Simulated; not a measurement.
Redistribution: C2H6 + C4H9N → C2H7N + C4H8

Gas-phase species: C2H6 (ethane) `CC`, singlet; C4H9N (cyclobutylamine) `NC1CCC1`, singlet; C2H7N `CCN`, singlet; C4H8 `C1CCC1`, singlet. The partners trade H for NH2; both sit on C, so the bond types are kept.

Shapes, held fixed at every level: PBE0-D4/def2-TZVP. Flexible molecules stand in one conformer, not always the lowest. Programs: an electronic-structure code. The zero-point and thermal change to 298 K, harmonic and unscaled (PBE0-D4/def2-TZVP), is +1.4 kJ/mol.

**The experiment to reproduce.** Tabulated heats of formation (Active Thermochemical Tables, CRC Handbook of Chemistry and Physics): C2H6 -83.8 (ATcT); C4H9N +41.2 (CRC); C2H7N -47.5 (CRC); C4H8 +27.7 (CRC) kJ/mol, which give ΔH(298 K) = +22.8 kJ/mol.

```
               level                    kind  ΔH (kJ/mol)  computed − measured
       HF/def2-TZVPP            Hartree–Fock        +13.3                 -9.4
r2SCAN-D4/def2-TZVPP                meta-GGA        +16.7                 -6.0
  wB97M-V/def2-TZVPP  range-separated hybrid        +16.4                 -6.4
  wB97X-V/def2-TZVPP  range-separated hybrid        +15.9                 -6.9
  CCSD(T)/def2-TZVPP   coupled cluster or CI        +16.0                 -6.8
     CCSD/def2-TZVPP   coupled cluster or CI        +15.4                 -7.4
CCSD(T)/CBS estimate   coupled cluster or CI        +16.0                 -6.7
```

Nearest: r2SCAN-D4/def2-TZVPP (-6.0); farthest: HF/def2-TZVPP (-9.4). 7 of 7 levels lie within 10 kJ/mol. The CBS estimate extrapolates MP2 from def2-TZVPP and def2-QZVPP and adds CCSD(T) − MP2 in the triple-zeta set, cores frozen.

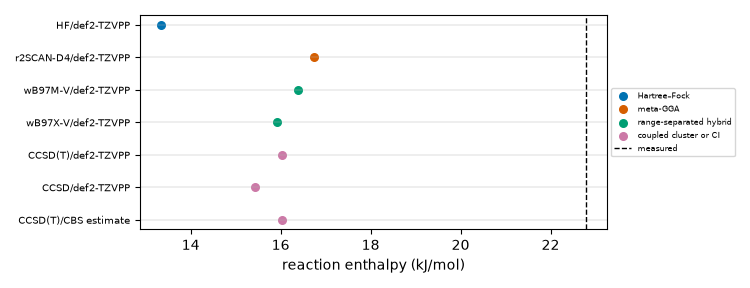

The values of the table, level by level.

Timing: 24 timed runs behind this (inputs of 8 to 14 atoms) took 1.1 s to 4.8 min of wall time each (median 9.3 s), on 2 to 4 threads of Arm Neoverse V1 (where recorded). For example: r2SCAN-D4/def2-TZVPP single point (4 runs, 8 to 14 atoms), 1.1 to 5.5 s each on 2 to 4 threads; CCSD(T)/def2-QZVPP single point (8 atoms), 4.8 min on 2 threads. Each time covers all that its run computed. Some hosts were shared with other jobs. The program was a development build.
